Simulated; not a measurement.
**W₁₇AsSe₃₆: single-point calculation (part 1 of 2)**

W₁₇AsSe₃₆ (defect cell, 54 atoms in the cell), computed with DFT PBE, scalar-relativistic, plane waves, PAW, spin-polarised.

The structure derives from an entry of the Crystallography Open Database. Figures and captions count atoms from 1; the log counts them from 0 in places.

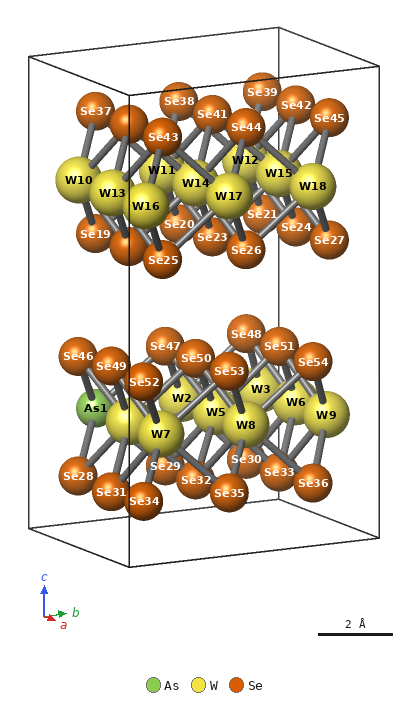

Fig. 1: The input geometry (ball-and-stick view of the cell of the calculation, seen slightly off an axis; atoms are numbered from 1 in the order of the input). Near neighbours in the crystal (not all of them lie inside the picture): As has 6 Se at 2.58 Å; W has 6 Se at 2.51 to 2.55 Å; Se has 3 W at 2.51 to 2.55 Å; Se has 1 As at 2.58 Å and 2 W at 2.53 Å.

Input:
```yaml
crystal:
  lattice:
    - [9.87, 0.0, 0.0]
    - [-4.935, 8.547671, 0.0]
    - [0.0, 0.0, 12.97]
  atoms:
    - { symbol: As, position: [0.1111064991, 0.2225718003, 0.2500304648] }
    - { symbol: W, position: [0.1136996948, 0.5661665423, 0.2499775199], spin: 0.03 }
    - { symbol: W, position: [0.1137926173, 0.88133913, 0.2499948217], spin: 0.03 }
    - { symbol: W, position: [0.4524389707, 0.2199414589, 0.2499843515], spin: 0.03 }
    - { symbol: W, position: [0.4523661426, 0.5662192438, 0.2499823487], spin: 0.03 }
    - { symbol: W, position: [0.4445915184, 0.8891925577, 0.249976726] }
    - { symbol: W, position: [0.7675727755, 0.220041704, 0.2499755496], spin: 0.03 }
    - { symbol: W, position: [0.7778690515, 0.5558586827, 0.2499694145], spin: 0.01 }
    - { symbol: W, position: [0.7675295876, 0.8813842877, 0.2499697732], spin: 0.03 }
    - { symbol: W, position: [0.222487366, 0.1114053082, 0.749936471] }
    - { symbol: W, position: [0.2224905209, 0.4449984542, 0.7499376615] }
    - { symbol: W, position: [0.2221094179, 0.7780157287, 0.7499368531] }
    - { symbol: W, position: [0.5558838314, 0.1117872074, 0.7499372283] }
    - { symbol: W, position: [0.555471266, 0.4446984389, 0.7499429046] }
    - { symbol: W, position: [0.5558834695, 0.7780177571, 0.7499381489] }
    - { symbol: W, position: [0.8889034475, 0.1114070422, 0.7499393803] }
    - { symbol: W, position: [0.8892042485, 0.4446965129, 0.749945883] }
    - { symbol: W, position: [0.8891983543, 0.7784266348, 0.7499464448] }
    - { symbol: Se, position: [0.111298628, 0.2226081171, 0.6202948167] }
    - { symbol: Se, position: [0.1112876936, 0.5558315054, 0.6202166392] }
    - { symbol: Se, position: [0.1112836261, 0.8893729611, 0.6202127737] }
    - { symbol: Se, position: [0.4445274133, 0.2226115644, 0.6202142887] }
    - { symbol: Se, position: [0.4445291037, 0.5558385421, 0.6202131254] }
    - { symbol: Se, position: [0.4446248621, 0.8892730622, 0.6205709697] }
    - { symbol: Se, position: [0.7780718942, 0.2226122969, 0.6202171931] }
    - { symbol: Se, position: [0.7779592835, 0.5559435909, 0.620398946] }
    - { symbol: Se, position: [0.7780652407, 0.8893738563, 0.6202152099] }
    - { symbol: Se, position: [0.2273663253, 0.1064034618, 0.1233164268] }
    - { symbol: Se, position: [0.2273838895, 0.4547661881, 0.1232683597] }
    - { symbol: Se, position: [0.2254695527, 0.7796188798, 0.1168058022] }
    - { symbol: Se, position: [0.5541507645, 0.1082957601, 0.1167822882] }
    - { symbol: Se, position: [0.5548282947, 0.444304726, 0.1211645342] }
    - { symbol: Se, position: [0.5541073438, 0.7796222009, 0.1168028454] }
    - { symbol: Se, position: [0.8789737398, 0.1063687922, 0.1232563821] }
    - { symbol: Se, position: [0.8893906998, 0.4443644544, 0.1211348924] }
    - { symbol: Se, position: [0.8894243958, 0.7788891708, 0.1211645825] }
    - { symbol: Se, position: [0.111303128, 0.2226107173, 0.8795769448] }
    - { symbol: Se, position: [0.1112996367, 0.5558386271, 0.8796631091] }
    - { symbol: Se, position: [0.1112951825, 0.8893788982, 0.8796650736] }
    - { symbol: Se, position: [0.4445222644, 0.2226047471, 0.8796632013] }
    - { symbol: Se, position: [0.44452405, 0.5558406681, 0.8796638254] }
    - { symbol: Se, position: [0.4446230719, 0.8892728305, 0.8793022776] }
    - { symbol: Se, position: [0.7780639838, 0.2226032172, 0.8796632089] }
    - { symbol: Se, position: [0.7779571056, 0.5559417457, 0.8794942549] }
    - { symbol: Se, position: [0.7780584633, 0.8893766529, 0.8796698736] }
    - { symbol: Se, position: [0.2274083029, 0.1063898551, 0.3766928203] }
    - { symbol: Se, position: [0.2273860447, 0.454797179, 0.3767043511] }
    - { symbol: Se, position: [0.2254854609, 0.7796067372, 0.3831587657] }
    - { symbol: Se, position: [0.5541673132, 0.1082823343, 0.3831732158] }
    - { symbol: Se, position: [0.5548454392, 0.4443190456, 0.3787936302] }
    - { symbol: Se, position: [0.5541228552, 0.7796395785, 0.3831477551] }
    - { symbol: Se, position: [0.8789769005, 0.1063684178, 0.376702462] }
    - { symbol: Se, position: [0.8893669823, 0.4443672145, 0.3788098186] }
    - { symbol: Se, position: [0.8893990063, 0.7788638726, 0.378788996] }
magnetization:
  spin_polarized: true
basis:
  ecutwfc: 420
  fft_grid_basis: typed
kpoints:
  mp_grid: { grid: [3, 3, 1] }
hamiltonian:
  xc: pbe
  pseudopotentials: { kind: paw }
scf:
  occupations: { method: gaussian, width: 0.05 }
  n_extra_bands: 20
output:
  forces: true
  stress: false
  eigenvalues: true
  bader: false
  write_density: false
  volumetric_format: npy
  populations: true
  band_densities:
    - { e_range: [-0.25, 0.25] }
    - { e_range: [-1.2, 0.0] }
    - { e_range: [0.0, 1.2] }
  dos:
    e_range: [-30, 8]
    de: 0.02
    method: { smearing: { sigma: 0.03, scheme: gaussian } }
    projected: { site_lists: { As: [As], Se: [Se], W: [W] } }
checkpoint:
  read: start.run
  write: ck
  compress: false
  write_wavefunctions: false
  write_every: 100000
```

Run as:
```bash
dft run input.yaml --threads 8 --pin off --max-ram 16384MiB --backend cpu --events-out ev --progress --plain --runs-dir out
```

Output:
```
Warning: the band count 435 (scf.n_extra_bands) hosts the net moment |M| = 0.1900 μB (N_el = 829) but caps the reachable moment at 2·n_bands − N_el = 41.0000 μB, below the 498 bands that the automatic rule leaves for it — a moment growing past the seed, or the majority channel's smearing tail, pins there with fewer empty majority states than that count leaves; raise or omit scf.n_extra_bands unless the cap is intended
Warning: checkpoint.read: spin seed differs: saved 03af7fd3db7d…, current 3b0da948c354…; the loaded state replaces the seed-built initial guess (but the starting_ns of a DFT+U solve that opens without the state's occupation matrices), so the run may converge into the producing seed's basin, or, where the symmetry group that follows from this deck's starting moments and starting_ns does not hold the saved magnetisation, lose that magnetisation at its first build. Where atoms have moved since the state was saved, this difference can also decide whether moments are moved with them. A self-consistent run of this deck without the state starts from its starting moments and, under a DFT+U term, its starting_ns
scf.n_extra_bands = 20 over 415 filled bands (N_el = 829.0): the run solves 435 bands
Engine: dft, x86_64-unknown-linux-gnu
Pseudopotentials: kind: paw
Pseudopotential: As, paw, valence charge 15, recommended cutoff 420 eV (normal), As.paw
Pseudopotential: W, paw, valence charge 14, recommended cutoff 420 eV (normal), W.paw
Pseudopotential: Se, paw, valence charge 16, recommended cutoff 420 eV (normal), Se.paw
Functional definition: PBE
  parameter kappa = 0.804
  parameter beta = 0.06672455060314922
  exchange = pbe_x(kappa = kappa, mu = beta*pi^2/3)
  correlation = pbe_c(beta = beta)
Crystal: 54 atoms, lattice volume = 1094.221 Å³
Basis set: ecut = 420 eV, 21415 PW (Γ), exchange–correlation on 144×144×180 points (8 copies of the dense FFT grid, shifted against one another)
Bands: 435, of which v1, the nominal top of the filled ones, is band 415 counted from 1 (414 counted from 0)
Symmetry: 1 space group operations
Space group: P1 (ITA 1), of the structure as read, at distance tolerance 1.0e-4 Å
Magnetic group: BNS 1.1 (UNI 1), of the structure as read, at distance tolerance 1.0e-4 Å
k-points: 5 of 9 (time reversal used)
Non-local potential: As, projectors of the file, l = 0: 2, l = 1: 2, l = 2: 3, l = 3: 1
Non-local potential: W, projectors of the file, l = 0: 3, l = 1: 2, l = 2: 2, l = 3: 1
Non-local potential: Se, projectors of the file, l = 0: 2, l = 1: 2, l = 2: 3, l = 3: 1
PAW form: soft (Blöchl's): semilocal exchange-correlation on the pseudo side does not see the compensation charge
PAW one-centre angular grid: As, 590 points (default); XC on 64 Gauss nodes
PAW one-centre angular grid: W, 590 points (default); XC on 64 Gauss nodes
PAW one-centre angular grid: Se, 590 points (default); XC on 64 Gauss nodes
Initial density: read from a saved state, or passed on in memory by an earlier SCF of this step, an earlier step, the calling program or the single point that the run made first
Stability of the state it starts from, as read at its close in the collinear treatment: not read negative (Ritz values of 1 − χ₀K, real part plus size of imaginary part, from 0.20 to 0.22, by its mixing steps under no symmetry); its run was given moments
Starting moments: Σ|m| = 0.19 μB on 7 of 54 sites; this step starts from the density that it was given
Initial wavefunctions: pseudopotential atomic-orbital guess
Functional: x = pbe(κ = 0.804, μ = 0.2195149727645171), c = pbe(β = 0.06672455060314922)
iter 1 solved again at ethr=1.78e-8 eV; its pass at ethr=3.10e-3 eV (dr2=1.48e-4 eV) is discarded
SCF iter   1: F=—  HF=-378309.319297 eV  |F-HF|=—  |Δ(HF+E_count)|=         —  Δρ=6.52e-7 (↑5.89e-7 ↓6.52e-7)  dr2=4.10e-8  dr2_m=3.17e-10  M=0.438 μB ∫|m|=0.464 μB  β_m=0.30  ethr=1.78e-8  ⟨swp⟩=4.0  Hψ=32545  notcnv=0
preconditioner: auto → Resta (q_TF=auto, 2.605 Å⁻¹)  ε∞=8.5  [insulator: Δε(μ)=0.144 eV  Ē_g=7.351 eV  σ=0.050 eV  W_gap=0.54  n_scr=316 (ndim 8)  ℏωp=20.2 eV  f_vac=0.043  D(μ)=18.47/eV (n_scr^D=96)  ε∞_Penn≈8.5]
spin=Collinear: Resta preconditioning applied to the charge; magnetization (m = ρ↑ − ρ↓) channel mixes plain (no charge-response kernel on spin).
SCF iter   2: F=—  HF=-378309.318591 eV  |F-HF|=—  |Δ(HF+E_count)|=   7.06e-4  Δρ=3.78e-7 (↑3.76e-7 ↓3.78e-7)  dr2=1.02e-8  dr2_m=1.99e-10  M=0.438 μB ∫|m|=0.464 μB  β_m=0.40  ethr=4.94e-12  ⟨swp⟩=6.8  Hψ=20222  notcnv=0
SCF iter   3: F=-378309.318591 eV  HF=-378309.318591 eV  |F-HF|=3.14e-9  |Δ(HF+E_count)|=   2.91e-9  Δρ=2.43e-7 (↑2.35e-7 ↓2.43e-7)  dr2=3.80e-9  dr2_m=1.12e-10  M=0.438 μB ∫|m|=0.464 μB  ethr=1.23e-12  ⟨swp⟩=1.0  Hψ=9994  notcnv=0
SCF 1 converged in 3 iterations: F = -378309.318591 eV  dr2 = 3.80e-9
  greatest PAW one-centre occupation: 1.000 electrons in one spin orbital (limit 2), on the Se atom at site 48 (counted from 0), in its partial waves of l = 2
NSCF: frozen V_eff on 5 k-points
SCF converged after 3 iterations
Magnetization: 0.4380 μB (414.7190 up, 414.2810 down)
Absolute magnetization: 0.4632 μB (∫|ρ↑−ρ↓|, with the PAW one-centre terms)
Spin contamination: 0.0020 ħ² per cell (⟨S²⟩ above its minimum at these occupations)
Per-site moments (μB) at R_I (Å): [(0.0012295462501665118, 1.062630758191217), (0.03274097257313393, 1.0365740862621302), (0.033995207164349214, 1.0364710204673087), (0.03420026626165311, 1.0364367767762315), (0.03314555248597014, 1.036461737086733), (0.00018124989646869848, 1.0508776678747613), (0.03269495799288686, 1.0365505630362155), (0.010841654345328307, 1.0455912710805084), (0.03290435756454314, 1.0364718563101345), (0.00034015397559336385, 1.0462170433516527), (0.00032274964583345984, 1.0462168451921232), (0.0011554539390039374, 1.0462181886448028), (0.0011525257085830275, 1.0462187858670848), (0.0004792395855198226, 1.0463576288553793), (0.001112303009128972, 1.046218406779536), (0.00032050328547792014, 1.0462209089210548), (0.00046453086105964687, 1.0463550402901642), (0.00047294423811487557, 1.046367748959625), (0.00018794389966453806, 1.0468739271523242), (8.701344841702301e-5, 1.0462168451921232), (8.785065827050967e-5, 1.0462170433516527), (8.699750711764695e-5, 1.046231965197931), (9.063774988022384e-5, 1.0462364346992694), (0.00017090141510737913, 1.046222453292851), (8.762645357606073e-5, 1.0462234377524078), (8.490336140695271e-5, 1.0467819984435243), (9.201034769729218e-5, 1.0462209089210548), (0.003548900904899605, 1.0435800851571455), (0.0037391668129773043, 1.0434984247993058), (0.0010271501874406657, 1.0364912911336195), (0.0010275311905459544, 1.0364367767762315), (0.003830059846077269, 1.0456337324180367), (0.0009979004567498354, 1.0364696401851676), (0.003796917675535837, 1.0435025615431244), (0.0038776613497705547, 1.045672278103875), (0.003819085980845967, 1.0456063489204384), (0.00018790221354545326, 1.0468554740884315), (8.70162782094933e-5, 1.0462198032533618), (8.78759352782695e-5, 1.0462187642907137), (8.693366664282066e-5, 1.046234509361668), (9.070465736684694e-5, 1.0462288653450709), (0.00017108193507355744, 1.0462181886448028), (8.769987984936988e-5, 1.0462261535961241), (8.440067416249055e-5, 1.0467879767635633), (9.206094384706884e-5, 1.0462359492969264), (0.003538728871092108, 1.0436089873162824), (0.0037221143734025896, 1.0435210023826462), (0.0010283820457136362, 1.0364710204673087), (0.0010286836443760877, 1.0364648163357533), (0.003833212961576069, 1.045656448033093), (0.0009991263294292024, 1.036461737086733), (0.003775987553507918, 1.0435685806297625), (0.003878179062251343, 1.0456228199580866), (0.0038209578252901403, 1.0455912710805084)]
Free energy (F): -378309.318591 eV
Harris-Foulkes:  -378309.318591 eV  (|F-HF|=3.14e-9)
Internal energy: -378309.295502 eV  (E = F + TS)
E sigma→0 (E₀):  -378309.307046 eV
Entropy (-TS):   -0.023089 eV (-0.428 meV/atom)
Fermi energy:    12.933069 eV
--- Per-component energies (eV) ---
  E_band       = -15201.064560
  E_kinetic    = 12072.007219
  E_local      = -103264.851087  (includes V_loc(G=0)·N_el)
  E_nonlocal   = -22088.185442
  E_hartree    = 49905.235110
  E_xc         = -8392.467912
  E_vxc        = -7706.078037  (∫ρ·V_xc dr)
  E_paw        = -216211.734663  (= ΣΔE_a)
  E_vpaw       = 5975.593142  (= ΣTr[D̂ρ^β])
  E_aug_tail   = -0.022276  (compensation charges beyond the density's cutoff)
  E_ewald      = -90329.276450
  E_smearing   = -0.023089  (= −TS)
  E_closure    = -0.000000  (closes the sum)
  Σ components = -378309.318591   (vs F -378309.318591, Δ=0.00e0)
--- Forces (eV/Å), atoms counted from 1 ---
  atom   1  As     0.00211961    -0.00032052    -0.00155473
  atom   2  W     -0.00842490    -0.01382249    -0.00036027
  atom   3  W     -0.01741347    -0.00093015    -0.00159748
  atom   4  W     -0.00966926     0.01518022     0.00006719
  atom   5  W      0.00989045    -0.01168319    -0.00094537
  atom   6  W     -0.00062257     0.00061937    -0.00057314
  atom   7  W      0.00861926     0.01486886    -0.00063660
  atom   8  W      0.00103700    -0.00159078     0.00009693
  atom   9  W      0.01714050    -0.00343115     0.00082743
  atom  10  W     -0.00088855     0.00129002     0.00012916
  atom  11  W      0.00029574    -0.00120630    -0.00010648
  atom  12  W      0.00047832     0.00023598     0.00020588
  atom  13  W      0.00024894    -0.00057085     0.00027876
  atom  14  W     -0.00025598    -0.00050400    -0.00007527
  atom  15  W     -0.00038779     0.00032895     0.00025501
  atom  16  W      0.00124370     0.00105378     0.00022073
  atom  17  W      0.00031592    -0.00020870    -0.00045406
  atom  18  W      0.00038865     0.00091136    -0.00043188
  atom  19  Se    -0.00024715    -0.00035893     0.00273938
  atom  20  Se     0.00123746     0.00026888     0.00045437
  atom  21  Se     0.00095120     0.00079882     0.00067939
  atom  22  Se    -0.00063703    -0.00151575     0.00057730
  atom  23  Se    -0.00166336     0.00002653     0.00074580
  atom  24  Se     0.00003996    -0.00005039     0.00274698
  atom  25  Se     0.00024195    -0.00155005     0.00068713
  atom  26  Se     0.00013192    -0.00030868    -0.00054828
  atom  27  Se    -0.00104814     0.00104659     0.00060009
  atom  28  Se     0.02843236    -0.01686993    -0.03404608
  atom  29  Se    -0.00176771     0.03251232    -0.03355048
  atom  30  Se    -0.00363689    -0.00250222    -0.00446879
  atom  31  Se     0.00111357     0.00290903    -0.00434488
  atom  32  Se    -0.00306914    -0.00125071     0.00500351
  atom  33  Se     0.00348721    -0.00118159    -0.00536010
  atom  34  Se    -0.02810404    -0.01471938    -0.03360620
  atom  35  Se     0.00352811    -0.00215069     0.00489816
  atom  36  Se     0.00033822     0.00502819     0.00486106
  atom  37  Se    -0.00035358    -0.00057853    -0.00177289
  atom  38  Se     0.00108018     0.00002939     0.00010584
  atom  39  Se     0.00079532     0.00087638     0.00007626
  atom  40  Se    -0.00064929    -0.00150351    -0.00005000
  atom  41  Se    -0.00147299    -0.00003755     0.00000477
  atom  42  Se     0.00006308     0.00000982    -0.00203401
  atom  43  Se     0.00047088    -0.00140096    -0.00005511
  atom  44  Se     0.00001683    -0.00031645     0.00059720
  atom  45  Se    -0.00079674     0.00110190    -0.00051563
  atom  46  Se     0.02637353    -0.01645232     0.03317171
  atom  47  Se    -0.00064948     0.03196504     0.03441380
  atom  48  Se    -0.00451726    -0.00236868     0.00434219
  atom  49  Se    -0.00013674     0.00396570     0.00427328
  atom  50  Se    -0.00315650    -0.00180027    -0.00562674
  atom  51  Se     0.00363330    -0.00184965     0.00539306
  atom  52  Se    -0.02973754    -0.01598686     0.03396604
  atom  53  Se     0.00541785    -0.00220995    -0.00477170
  atom  54  Se     0.00017669     0.00620479    -0.00493236
  max |Σ_I F_I| component: 1.63e-6 eV/Å
```

The run behind this (54 atoms in its input, 3 SCF iterations) took 4.5 min (wall time) on 8 threads of Intel Xeon Platinum 8259CL (Skylake/Cascade Lake), with a peak memory of 12 GiB. The machine was shared, and the program was a development build.
